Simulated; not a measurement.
# Single-point calculation of ZnNH3S

- system: ZnNH3S, SMILES [NH2][Zn][SH]
- method: RKS wB97M-V/def2-TZVPP

The geometry is a minimum found at another level. The geometry comes from this level: PBE0-D4/def2-TZVP.

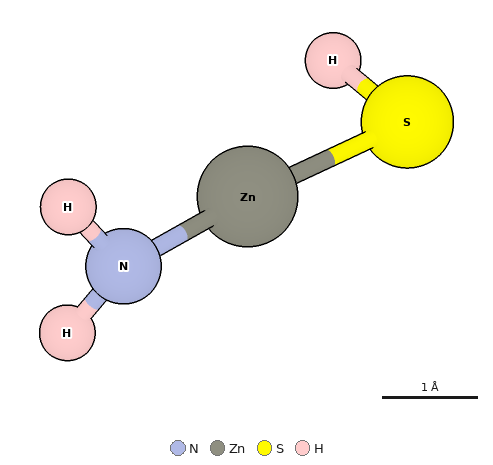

Fig. 1: The structure as given in the input (ball-and-stick view, seen at a tilt). Sticks mark near contacts. Bond lengths as drawn: H–N 1.01 Å, H–S 1.34 Å, N–Zn 1.81 Å and S–Zn 2.16 Å.

## Input
```yaml
crystal:
  periodic: [false, false, false]
  atoms:
    - {symbol: N, position_ang: [0.260539, 0.408855, 1.444871]}
    - {symbol: Zn, position_ang: [0.231048, -0.246604, -0.246681]}
    - {symbol: S, position_ang: [0.364907, -1.117316, -2.215076]}
    - {symbol: H, position_ang: [-0.457527, 0.097392, 2.082877]}
    - {symbol: H, position_ang: [0.381402, 1.404585, 1.561687]}
    - {symbol: H, position_ang: [-0.780369, -0.546912, -2.627669]}
basis:
  gaussian: {orbitals: def2-TZVPP}
hamiltonian: {xc: {name: wB97M-V}}
```

Hardware: 2 threads of Arm Neoverse V1, 23 GiB of memory available, shared host.

Run as:
```bash
dft run in.yaml --threads 2 --pin off --events-out ev --progress --plain --max-ram 4352MiB
```

## Log
```
Functional definition: wB97M-V
  name "wB97M-V"
  cite "Mardirossian & Head-Gordon, J. Chem. Phys. 144, 214110 (2016) doi:10.1063/1.4952647"
  cite "Becke, J. Chem. Phys. 107, 8554 (1997) doi:10.1063/1.475007"
  cite "Vydrov & Van Voorhis, J. Chem. Phys. 133, 244103 (2010) doi:10.1063/1.3521275"
  # Of w^i u^j: cxij and so on, Table III.
  parameter omega = 0.3/bohr
  parameter cx = 0.15
  parameter cx01 = 1.007
  parameter cx10 = 0.259
  parameter css00 = 0.443
  parameter css04 = -1.437
  parameter css10 = -4.535
  parameter css20 = -3.390
  parameter css43 = 4.278
  parameter cos00 = 1.000
  parameter cos10 = 1.358
  parameter cos20 = 2.924
  parameter cos21 = -8.812
  parameter cos60 = -1.390
  parameter cos61 = 9.142
  parameter b = 6.0
  parameter c = 0.01
  gx(w, u) = 1 - cx + cx01*u + cx10*w
  gss(w, u) = css00 + css04*u^4 + css10*w + css20*w^2 + css43*w^4*u^3
  gos(w, u) = cos00 + cos10*w + (cos20 + cos21*u)*w^2 + (cos60 + cos61*u)*w^6
  exchange = spin_sum(e_x_unif_sr(omega)*gx(b97_w, b97_u_x)) + cx*exact_x_sr(omega) + exact_x_lr(omega)
  correlation = spin_sum(e_c_pw_mod_same_spin*gss(b97_w, b97_u_same))
      + integral(e_c_pw_mod_opposite_spin*gos(b97_w_opposite, b97_u_opposite)) + vv10(b, c)
1159 factors; their error is unknown
204 factors; integrals over basis functions are off by at most 2.4e-5 eV
mean field evaluation 1: about -60786.1943 eV, gradient 6.1e1 eV
mean field evaluation 2: about -60782.9663 eV, gradient 8.3e1 eV
mean field evaluation 4: about -60792.4318 eV, gradient 4.0e0 eV
mean field evaluation 8: about -60792.4568 eV, gradient 6.2e-2 eV
mean field evaluation 16: about -60792.5069 eV, gradient 4.7e-5 eV
mean field -60792.50687650 eV, -2234.0834210701 hartree, gradient 1.6e-5 eV, S^2 0.000000; 0 other end points of the search recorded, 0 dependent functions left out
reference -60792.50692489 eV, -2234.0834228485 hartree; 28, 28 occupied and 151, 151 virtual orbitals, 1159 factors
Total energy: -60792.50692489 eV, -2234.0834228485 hartree
```

## Key numbers

| quantity | value |
| --- | --- |
| outcome | converged |
| total energy | −60792.5069 eV |
| SCF solution under orbital rotations | stable |
| wall time | 11 s (CPU time 20 s) |
| peak memory | 0.39 GiB |
